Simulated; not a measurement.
# ZrN (Fm-3m): phonons and vibrational spectra

Wanted: phonon frequencies of ZrN (Fm-3m) and what follows from them.

Method: DFT PBEsol, scalar-relativistic, plane waves, PAW.

## Step 1: Set-up

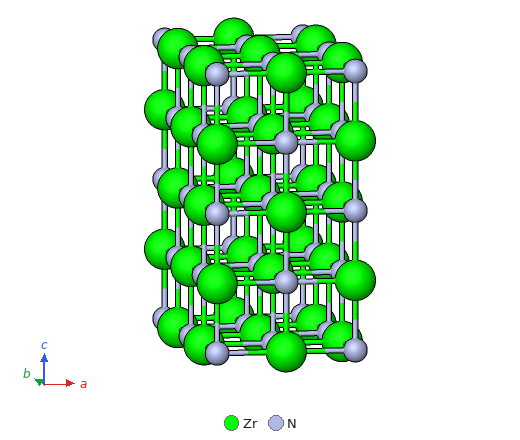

Start, viewed slightly off an axis; zirconium green, nitrogen light blue. 1×2×2 cells are drawn. This picture shows the conventional cell, with its axes. Some periodic images of atoms are drawn too.

Structure file:

```cif
data_structure
_symmetry_space_group_name_H-M 'Fm-3m'
_symmetry_Int_Tables_number 225
_cell_length_a 4.5780
_cell_length_b 4.5780
_cell_length_c 4.5780
_cell_angle_alpha 90.000
_cell_angle_beta 90.000
_cell_angle_gamma 90.000
_cell_volume 95.95
loop_
_atom_site_label
_atom_site_type_symbol
_atom_site_symmetry_multiplicity
_atom_site_Wyckoff_symbol
_atom_site_fract_x
_atom_site_fract_y
_atom_site_fract_z
_atom_site_occupancy
Zr1 Zr 4 b 0.50000 0.00000 0.00000 1
N1 N 4 a 0.00000 0.00000 0.00000 1
```

## Step 2: Bringing the structure to rest

The cell and atoms are relaxed, since residual forces and stress would shift the frequencies.

input.yaml reads:

```yaml
crystal:
  lattice:
    - [0.0, 2.289, 2.289]
    - [2.289, 0.0, 2.289]
    - [2.289, 2.289, 0.0]
  atoms:
    - { symbol: Zr, position: [0.5, 0.5, 0.5] }
    - { symbol: "N", position: [0.0, 0.0, 0.0] }
kpoints:
  mp_grid: { grid: [20, 20, 20] }
hamiltonian:
  xc: pbesol
scf:
  occupations: { method: gaussian, width: 0.1 }
output:
  forces: true
  stress: true
  eigenvalues: true
relax:
  adjacent_minimum: "off"
  f_tol: 0.005
  max_steps: 80
  cell: { stress_tol: 0.05 }
```

Started as:

```bash
dft run input.yaml --threads 4 --pin off --max-ram 7168MiB --backend cpu --events-out ev --progress --plain --runs-dir out
```

Numbers of over 12 decimals in the logs are rounded to 6 here.

The program printed:

```text
Engine: dft, x86_64-unknown-linux-gnu
Pseudopotentials: kind: paw
Pseudopotential: Zr, paw, valence charge 12, recommended cutoff 420 eV (normal), Zr.paw
Pseudopotential: N, paw, valence charge 5, recommended cutoff 420 eV (normal), N.paw
Functional definition: PBEsol
  exchange = pbesol_x
  correlation = pbesol_c
Crystal: 2 atoms, lattice volume = 23.987 Å³
Basis set: ecut = 420 eV, 459 PW (Γ), exchange–correlation on 48×48×48 points (8 copies of the dense FFT grid, shifted against one another)
Bands: 13, of which v1, the nominal top of the filled ones, is band 9 counted from 1 (8 counted from 0)
Symmetry: 48 space group operations
Space group: Fm-3m (ITA 225), of the structure as read, at distance tolerance 2.9e-5 Å
k-points: 256 of 8000
Non-local potential: Zr, projectors of the file, l = 0: 3, l = 1: 2, l = 2: 2, l = 3: 2
Non-local potential: N, projectors of the file, l = 0: 2, l = 1: 2, l = 2: 1
PAW form: soft (Blöchl's): semilocal exchange-correlation on the pseudo side does not see the compensation charge
PAW frozen core: Zr, regenerated for the run's functional, and the local potential with it (the file was generated under x = pbe(κ = 0.804, μ = 0.219515), c = pbe(β = 0.066725))
PAW frozen core: N, regenerated for the run's functional, and the local potential with it (the file was generated under x = pbe(κ = 0.804, μ = 0.219515), c = pbe(β = 0.066725))
PAW one-centre angular grid: Zr, 590 points (default); XC on 64 Gauss nodes
PAW one-centre angular grid: N, 110 points (default); XC on 64 Gauss nodes
Initial density: superposition of atomic densities (neutral atoms: chi_scale 0, normalization atom), corrected by the library's trained network
Initial wavefunctions: pseudopotential atomic-orbital guess
Functional: x = pbesol(κ = 0.804, μ = 0.123457), c = pbesol(β = 0.046)
SCF iter   1: F=—  HF=-4510.978702 eV  |F-HF|=—  |Δ(HF+E_count)|=         —  Δρ=1.17e-2  dr2=3.36e-2  ethr=1.77e-3  ⟨swp⟩=5.0  Hψ=16151  notcnv=0
preconditioner: auto → none  [metal: Δε(μ)=0.008 eV  Ē_g=18.827 eV  σ=0.100 eV  W_gap=0.04  n_scr=8 (ndim 8)  ℏωp=29.4 eV  f_vac=0.000  D(μ)=0.74/eV (n_scr^D=0)  sad-step TF]
SCF iter   2: F=—  HF=-4510.973123 eV  |F-HF|=—  |Δ(HF+E_count)|=   5.58e-3  Δρ=6.55e-3  dr2=1.17e-2  ethr=1.98e-4  ⟨swp⟩=1.0  Hψ=5376  notcnv=0
SCF iter   3: F=—  HF=-4510.970533 eV  |F-HF|=—  |Δ(HF+E_count)|=   2.59e-3  Δρ=6.42e-4  dr2=5.30e-5  ethr=6.88e-5  ⟨swp⟩=2.0  Hψ=4009  notcnv=0  defer=1
SCF iter   4: F=—  HF=-4510.970515 eV  |F-HF|=—  |Δ(HF+E_count)|=   1.80e-5  Δρ=8.88e-5  dr2=1.84e-6  ethr=3.12e-7  ⟨swp⟩=2.1  Hψ=5151  notcnv=0  defer=1
iter 5 did not close the SCF: its close was put off for the readings that it lacked (scf_convergence_deferred on its scf_iter line)
SCF iter   5: F=-4510.970515 eV  HF=-4510.970515 eV  |F-HF|=8.52e-9  |Δ(HF+E_count)|=   2.78e-7  Δρ=1.13e-5  dr2=1.74e-8  ethr=1.08e-8  ⟨swp⟩=2.7  Hψ=4999  notcnv=0  defer=1
SCF iter   6: F=-4510.970515 eV  HF=-4510.970515 eV  |F-HF|=3.00e-11  |Δ(HF+E_count)|=   3.98e-9  Δρ=1.08e-6  dr2=1.26e-10  ethr=1.02e-10  ⟨swp⟩=3.1  Hψ=11918  notcnv=0
SCF 1 converged in 6 iterations: F = -4510.970515 eV  dr2 = 1.26e-10
  greatest PAW one-centre occupation: 0.996 electrons in one spin orbital (limit 2), on the Zr atom at site 0 (counted from 0), in its partial waves of l = 0
relax step   1: F+E_penalty+E_count = -4510.97051516 eV  Δ(F+E_penalty+E_count) = +0.000e0 eV  max|allowed force component| = 7.560e-29 eV/Å  Δτ_max = 0.0000 Å  P = -4.406 GPa  Ω = 23.987 Å³  (6 SCF iters, dr2 threshold 1.00e-7 eV, accepted)
Crystal: 2 atoms, lattice volume = 23.330 Å³
Initial density: handed on by an earlier stage of this run
Initial wavefunctions: those handed on with the density
iter 1 solved again at ethr=2.56e-5 eV; its pass at ethr=3.10e-3 eV (dr2=4.36e-3 eV) is discarded
SCF iter   1: F=—  HF=-4510.976264 eV  |F-HF|=—  |Δ(HF+E_count)|=         —  Δρ=4.18e-3  dr2=4.41e-3  ethr=2.56e-5  ⟨swp⟩=1.0  Hψ=20918  notcnv=0
preconditioner: auto → none  [metal: Δε(μ)=0.020 eV  Ē_g=19.043 eV  σ=0.100 eV  W_gap=0.11  n_scr=8 (ndim 8)  ℏωp=29.8 eV  f_vac=0.000  D(μ)=0.74/eV (n_scr^D=0)]
SCF iter   2: F=—  HF=-4510.975308 eV  |F-HF|=—  |Δ(HF+E_count)|=   9.56e-4  Δρ=1.08e-3  dr2=3.63e-4  ethr=2.56e-5  ⟨swp⟩=2.1  Hψ=3871  notcnv=0
SCF iter   3: F=—  HF=-4510.975229 eV  |F-HF|=—  |Δ(HF+E_count)|=   7.94e-5  Δρ=1.82e-4  dr2=6.73e-6  ethr=2.13e-6  ⟨swp⟩=2.0  Hψ=3884  notcnv=0
SCF iter   4: F=—  HF=-4510.975228 eV  |F-HF|=—  |Δ(HF+E_count)|=   1.15e-6  Δρ=2.45e-5  dr2=6.26e-8  ethr=3.96e-8  ⟨swp⟩=2.2  Hψ=4209  notcnv=0
iter 5 did not close the SCF: its close was put off for the readings that it lacked (scf_convergence_deferred on its scf_iter line)
SCF iter   5: F=-4510.975228 eV  HF=-4510.975228 eV  |F-HF|=1.49e-10  |Δ(HF+E_count)|=   1.60e-8  Δρ=1.82e-6  dr2=2.31e-10  ethr=3.68e-10  ⟨swp⟩=2.1  Hψ=5088  notcnv=0
SCF iter   6: F=-4510.975228 eV  HF=-4510.975228 eV  |F-HF|=0.00e0  |Δ(HF+E_count)|=  1.46e-10  Δρ=1.82e-7  dr2=3.66e-12  ethr=1.36e-12  ⟨swp⟩=1.0  Hψ=9757  notcnv=0
SCF 2 converged in 6 iterations: F = -4510.975228 eV  dr2 = 3.66e-12
relax step   2: F+E_penalty+E_count = -4510.97522780 eV  Δ(F+E_penalty+E_count) = -4.713e-3 eV  max|allowed force component| = 1.150e-29 eV/Å  Δτ_max = 0.0000 Å  P = +3.065 GPa  Ω = 23.330 Å³  energy of the carried Pulay correction = +1.597e-3 eV  (6 SCF iters, dr2 threshold 2.00e-7 eV, accepted)
Crystal: 2 atoms, lattice volume = 23.595 Å³
iter 1 solved again at ethr=5.05e-6 eV; its pass at ethr=3.10e-3 eV (dr2=8.59e-4 eV) is discarded
SCF iter   1: F=—  HF=-4510.977206 eV  |F-HF|=—  |Δ(HF+E_count)|=         —  Δρ=1.75e-3  dr2=7.87e-4  ethr=5.05e-6  ⟨swp⟩=1.1  Hψ=18379  notcnv=0
preconditioner: auto → none  [metal: Δε(μ)=0.010 eV  Ē_g=18.956 eV  σ=0.100 eV  W_gap=0.05  n_scr=8 (ndim 8)  ℏωp=29.6 eV  f_vac=0.000  D(μ)=0.74/eV (n_scr^D=0)]
SCF iter   2: F=—  HF=-4510.977038 eV  |F-HF|=—  |Δ(HF+E_count)|=   1.68e-4  Δρ=4.54e-4  dr2=6.52e-5  ethr=4.63e-6  ⟨swp⟩=2.1  Hψ=3883  notcnv=0
SCF iter   3: F=—  HF=-4510.977022 eV  |F-HF|=—  |Δ(HF+E_count)|=   1.60e-5  Δρ=7.64e-5  dr2=1.25e-6  ethr=3.84e-7  ⟨swp⟩=2.0  Hψ=3842  notcnv=0
iter 4 did not close the SCF: its close was put off for the readings that it lacked (scf_convergence_deferred on its scf_iter line)
SCF iter   4: F=-4510.977022 eV  HF=-4510.977022 eV  |F-HF|=1.06e-9  |Δ(HF+E_count)|=   1.61e-7  Δρ=1.08e-5  dr2=1.27e-8  ethr=7.37e-9  ⟨swp⟩=2.2  Hψ=4171  notcnv=0
iter 5 did not close the SCF: its close was put off for the readings that it lacked (scf_convergence_deferred on its scf_iter line)
SCF iter   5: F=-4510.977022 eV  HF=-4510.977022 eV  |F-HF|=2.36e-11  |Δ(HF+E_count)|=   2.67e-9  Δρ=8.27e-7  dr2=4.57e-11  ethr=7.50e-11  ⟨swp⟩=2.6  Hψ=5390  notcnv=0
SCF iter   6: F=-4510.977022 eV  HF=-4510.977022 eV  |F-HF|=0.00e0  |Δ(HF+E_count)|=  2.46e-11  Δρ=8.28e-8  dr2=6.11e-13  ethr=1.00e-12  ⟨swp⟩=1.0  Hψ=7748  notcnv=0
SCF 3 converged in 6 iterations: F = -4510.977022 eV  dr2 = 6.11e-13
relax step   3: F+E_penalty+E_count = -4510.97702174 eV  Δ(F+E_penalty+E_count) = -1.794e-3 eV  max|allowed force component| = 1.081e-29 eV/Å  Δτ_max = 0.0000 Å  P = -0.080 GPa  Ω = 23.595 Å³  energy of the carried Pulay correction = +9.470e-4 eV  (6 SCF iters, dr2 threshold 2.00e-7 eV, accepted)
[...]
relax step   4: F+E_penalty+E_count = -4510.97704010 eV  Δ(F+E_penalty+E_count) = -1.837e-5 eV  max|allowed force component| = 9.664e-30 eV/Å  Δτ_max = 0.0000 Å  P = -0.001 GPa  Ω = 23.588 Å³  energy of the carried Pulay correction = +9.636e-4 eV  (7 SCF iters, dr2 threshold 1.60e-8 eV, accepted)
[...]
relax step   5: F+E_penalty+E_count = -4510.97617311 eV  Δ(F+E_penalty+E_count) = +8.670e-4 eV  max|allowed force component| = 3.008e-30 eV/Å  Δτ_max = 0.0000 Å  P = -0.059 GPa  Ω = 23.588 Å³  stress off target by 5.89e-2 GPa  SCF on the basis re-selected at this cell (its energy is not comparable with the rows above)  (8 SCF iters)
[...]
relax step   6: F+E_penalty+E_count = -4510.97618649 eV  Δ(F+E_penalty+E_count) = -1.338e-5 eV  max|allowed force component| = 5.417e-29 eV/Å  Δτ_max = 0.0000 Å  P = -0.000 GPa  Ω = 23.583 Å³  energy of the carried Pulay correction = +1.244e-5 eV  (7 SCF iters, dr2 threshold 8.69e-9 eV, accepted)
iter 1 solved again at ethr=2.95e-8 eV; its pass at ethr=3.10e-3 eV (dr2=5.02e-6 eV) is discarded
SCF iter   1: F=—  HF=-4510.976169 eV  |F-HF|=—  |Δ(HF+E_count)|=         —  Δρ=1.56e-6  dr2=1.15e-10  ethr=2.95e-8  ⟨swp⟩=3.4  Hψ=26868  notcnv=0
eigensolver tolerance schedule: the retry pair's looser diagonalisation over-reported the residual by 43486.97 of it (diagonalisation noise at 0.71 of the residual, at the tolerance the schedule requests for it); recorded, not acted on — ethr = c·dr2/N_el stays at c = 1.0e-1
SCF iter   2: F=—  HF=-4510.976169 eV  |F-HF|=—  |Δ(HF+E_count)|=   5.17e-7  Δρ=7.30e-7  dr2=1.43e-11  ethr=1.00e-12  ⟨swp⟩=2.7  Hψ=6570  notcnv=0
iter 3 did not close the SCF: its close was put off for the readings that it lacked (scf_convergence_deferred on its scf_iter line)
SCF iter   3: F=-4510.976169 eV  HF=-4510.976169 eV  |F-HF|=2.73e-12  |Δ(HF+E_count)|=  3.18e-11  Δρ=1.97e-7  dr2=1.02e-12  ethr=1.00e-12  ⟨swp⟩=1.0  Hψ=3328  notcnv=0
iter 4 did not close the SCF: its close was put off for the readings that it lacked (scf_convergence_deferred on its scf_iter line)
SCF iter   4: F=-4510.976169 eV  HF=-4510.976169 eV  |F-HF|=0.00e0  |Δ(HF+E_count)|=  1.82e-12  Δρ=1.11e-8  dr2=1.87e-14  ethr=1.00e-12  ⟨swp⟩=1.0  Hψ=3328  notcnv=0
iter 5 did not close the SCF: its close was put off for the readings that it lacked (scf_convergence_deferred on its scf_iter line)
SCF iter   5: F=-4510.976169 eV  HF=-4510.976169 eV  |F-HF|=1.82e-12  |Δ(HF+E_count)|=  9.09e-13  Δρ=3.79e-9  dr2=2.25e-15  ethr=1.00e-12  ⟨swp⟩=1.0  Hψ=3328  notcnv=0
iter 6 did not close the SCF: its close was put off for the readings that it lacked (scf_convergence_deferred on its scf_iter line)
SCF iter   6: F=-4510.976169 eV  HF=-4510.976169 eV  |F-HF|=1.82e-12  |Δ(HF+E_count)|=  9.09e-13  Δρ=5.03e-10  dr2=2.13e-17  ethr=1.00e-12  ⟨swp⟩=1.0  Hψ=3328  notcnv=0
SCF iter   7: F=-4510.976169 eV  HF=-4510.976169 eV  |F-HF|=9.09e-13  |Δ(HF+E_count)|=  1.82e-12  Δρ=8.45e-11  dr2=1.38e-18  ethr=1.00e-12  ⟨swp⟩=1.8  Hψ=8260  notcnv=0
SCF 7 converged in 7 iterations: F = -4510.976169 eV  dr2 = 1.38e-18
relax step   7: F+E_penalty+E_count = -4510.97616871 eV  Δ(F+E_penalty+E_count) = +1.779e-5 eV  max|allowed force component| = 6.653e-29 eV/Å  Δτ_max = 0.0000 Å  P = -0.001 GPa  Ω = 23.583 Å³  stress off target by 6.50e-4 GPa  SCF on the basis re-selected at this cell (its energy is not comparable with the rows above)  (7 SCF iters)
basis re-selected at this cell: Δ(F+E_penalty+E_count) = +1.779e-5 eV, ΔP = -0.000 GPa vs the last step (what re-selecting the basis moved, of the pressure what is left beyond the Pulay correction that the steps carried, after the strain that the cell walked since its last selection, with what the two solves' SCF thresholds leave and, on support functions, any second-order correction that the steps lacked; it is no m [...]
SCF converged after 7 iterations
Free energy (F): -4510.976169 eV
Harris-Foulkes:  -4510.976169 eV  (|F-HF|=9.09e-13)
Internal energy: -4510.972470 eV  (E = F + TS)
E sigma→0 (E₀):  -4510.974319 eV
Entropy (-TS):   -0.003699 eV (-1.849 meV/atom)
Fermi energy:    17.964392 eV
--- Per-component energies (eV) ---
  E_band       = -20.704988
  E_kinetic    = 468.196362
  E_local      = -610.643742  (includes V_loc(G=0)·N_el)
  E_nonlocal   = 124.924582
  E_hartree    = 183.324353
  E_xc         = -222.833785
  E_vxc        = -270.163813  (∫ρ·V_xc dr)
  E_paw        = -3021.800847  (= ΣΔE_a)
  E_vpaw       = -99.667196  (= ΣTr[D̂ρ^β])
  E_aug_tail   = 0.000115  (compensation charges beyond the density's cutoff)
  E_ewald      = -1432.333325
  E_core_change = 0.193819  (= ΣΔE_core)
  E_smearing   = -0.003699  (= −TS)
  E_closure    = 0.000000  (closes the sum)
  Σ components = -4510.976169   (vs F -4510.976169, Δ=0.00e0)
--- Forces (eV/Å), atoms counted from 1 ---
  atom   1  Zr     0.00000000    -0.00000000    -0.00000000
  atom   2  N     -0.00000000     0.00000000     0.00000000
  max |Σ_I F_I| component: 1.19e-28 eV/Å
--- Stress (GPa, compression-positive) ---
       -0.000650      -0.000000      -0.000000
       -0.000000      -0.000650       0.000000
       -0.000000      -0.000000      -0.000650
  P = ⅓ Tr σ = -0.0006 GPa (-0.006 kbar)
--- Band table (eV; the first three rows and the last of 256) ---
  k-point 0: bands = [... 5 lower, 15.2688, 15.2688, 15.2688, 17.5050, 17.5050, 17.5050, 19.5537, 19.5537]
  k-point 1: bands = [... 5 lower, 15.0325, 15.1060, 15.1060, 17.5878, 17.5878, 17.5935, 19.7540, 19.7540]
  k-point 2: bands = [... 5 lower, 14.4573, 14.7074, 14.7074, 17.7783, 17.8069, 17.8069, 20.2898, 20.2898]
  k-point 255: bands = [... 5 lower, 12.4105, 13.1667, 13.1667, 18.9815, 18.9815, 22.6673, 22.7809, 24.0533]
--- Relaxed structure (5 steps of the walk, 5 accepted, 2 SCFs on fresh bases) ---
  F+E_penalty+E_count = -4510.97616871 eV   max|allowed force component| = 6.653e-29 eV/Å   (the final SCF, on the basis selected at the relaxed cell)
  cell:  # Å, volume = 23.5828 Å³
    - [0, 2.276086, 2.276086]
    - [2.276086, 0, 2.276086]
    - [2.276086, 2.276086, 0]
  atoms:
    - { symbol: Zr, position: [0.500000, 0.500000, 0.500000] }
    - { symbol: N, position: [0, 0, 0] }
```

It took 15 s on 4 threads of Intel Xeon at 2.70GHz, shared host; peak memory 0.44 GiB.

This run has no spin polarisation although its electron count is odd.

The steps of the relaxation:

| step | energy less that of the first step (eV) | largest force component (eV/Å) | pressure (GPa) | volume (Å³) |
| --- | --- | --- | --- | --- |
| 1 | 0.0000 | 0.0000 | -4.41 | 23.99 |
| 2 | -0.0047 | 0.0000 | 3.06 | 23.33 |
| 3 | -0.0065 | 0.0000 | -0.08 | 23.59 |
| 4 | -0.0065 | 0.0000 | 0.00 | 23.59 |
| 5* | -0.0057 | 0.0000 | -0.06 | 23.59 |
| 6 | -0.0057 | 0.0000 | 0.00 | 23.58 |
| 7* | -0.0057 | 0.0000 | 0.00 | 23.58 |

Relaxation steps marked * repeat the geometry before them on a plane-wave basis chosen anew for their cell, so energy and pressure can jump there.

Forces are held to the 48 operations that the run works with; a distortion that breaks them can't arise in this run.

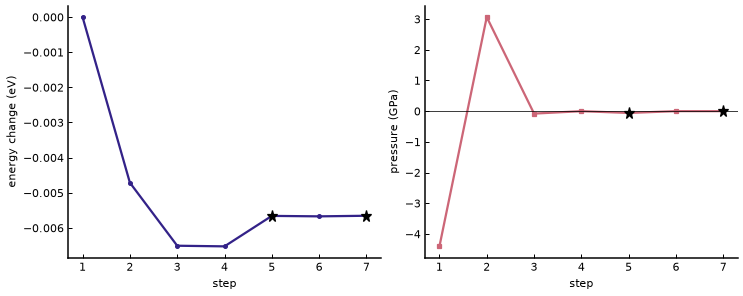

Energy and pressure along the relaxation. Stars mark steps on a basis chosen anew.

```
conventional cell, symmetrised  before  after  change
                         a (Å)   4.578  4.552  -0.6 %
                         b (Å)   4.578  4.552  -0.6 %
                         c (Å)   4.578  4.552  -0.6 %
              volume (Å³/atom)   11.99  11.79  -1.7 %
```

The relaxed structure:

```xyz
2
Lattice="0.0000 2.2761 2.2761 2.2761 0.0000 2.2761 2.2761 2.2761 0.0000" Properties=species:S:1:pos:R:3 pbc="T T T"
Zr    2.2761    2.2761    2.2761
N     0.0000    0.0000    0.0000
```

Numbers from this step:

| Quantity | Value |
| --- | --- |
| pressure | -6.50e-4 GPa |
| volume per atom | 11.79 Å³ |
| gap on the k-mesh | 0 eV |

In this step the volume went from 11.99 to 11.79 Å³/atom.

## Step 3: Tight relaxation

Phonons need a cell at rest on their own settings, so the relaxation is repeated with tight tolerances on forces and stress, using the mesh and the filling of the phonon run that follows.

input.yaml, the sections that differ from step 2:

```yaml
crystal:
  lattice:
    - [0.0, 2.276086418, 2.276086418]
    - [2.276086418, 0.0, 2.276086418]
    - [2.276086418, 2.276086418, 0.0]
  atoms:
    - { symbol: Zr, position: [0.5, 0.5, 0.5] }
    - { symbol: "N", position: [0.0, 0.0, 0.0] }
scf:
  occupations: { method: methfessel_paxton, width: 0.2 }
relax:
  adjacent_minimum: "off"
  f_tol: 0.001
  max_steps: 60
  cell: { stress_tol: 0.01 }
# kpoints, hamiltonian, output: as in step 2
```

The program printed:

```text
[...]
Crystal: 2 atoms, lattice volume = 23.583 Å³
Basis set: ecut = 420 eV, 459 PW (Γ), exchange–correlation on 48×48×48 points (8 copies of the dense FFT grid, shifted against one another)
Bands: 13, of which v1, the nominal top of the filled ones, is band 9 counted from 1 (8 counted from 0)
Symmetry: 48 space group operations
[...]
k-points: 256 of 8000
[...]
k-point 255: bands = [... 5 lower, 12.4119, 13.1684, 13.1684, 18.9834, 18.9834, 22.6696, 22.7834, 24.0558]
--- Relaxed structure (2 steps of the walk, 2 accepted, 1 SCFs on fresh bases) ---
[...]
cell:  # Å, volume = 23.5806 Å³
    - [0, 2.276015, 2.276015]
    - [2.276015, 0, 2.276015]
    - [2.276015, 2.276015, 0]
  atoms:
    - { symbol: Zr, position: [0.5, 0.5, 0.5] }
    - { symbol: N, position: [0, 0, 0] }
[key lines of the parts left out:]
SCF converged after 4 iterations
Free energy (F): -4510.974593 eV
Fermi energy:    17.957834 eV
P = ⅓ Tr σ = 0.0093 GPa (0.093 kbar)
```

Elapsed: 5.3 s, on 4 threads; peak memory 0.44 GiB.

Little changed from the start: no atom moved by 0.005 Å and no cell edge by 0.1 %.

This step gave:

```yaml
pressure: 0.009324 GPa
```

The forces vanish by symmetry and the pressure is 0.009 GPa, within the tolerances set. The cell now holds 11.79 Å³/atom.

(Part 1 of 2 ends here.)

[Logs are printed without paths, hosts, clocks, repeated set-up lines and the standing remarks that a program may print on its own settings, such as how far it seeks lower states.]

[Hosts, paths, dates, database ids (printed as entryN), source tags and the programs' standing remarks are cut or masked in the printed files.]
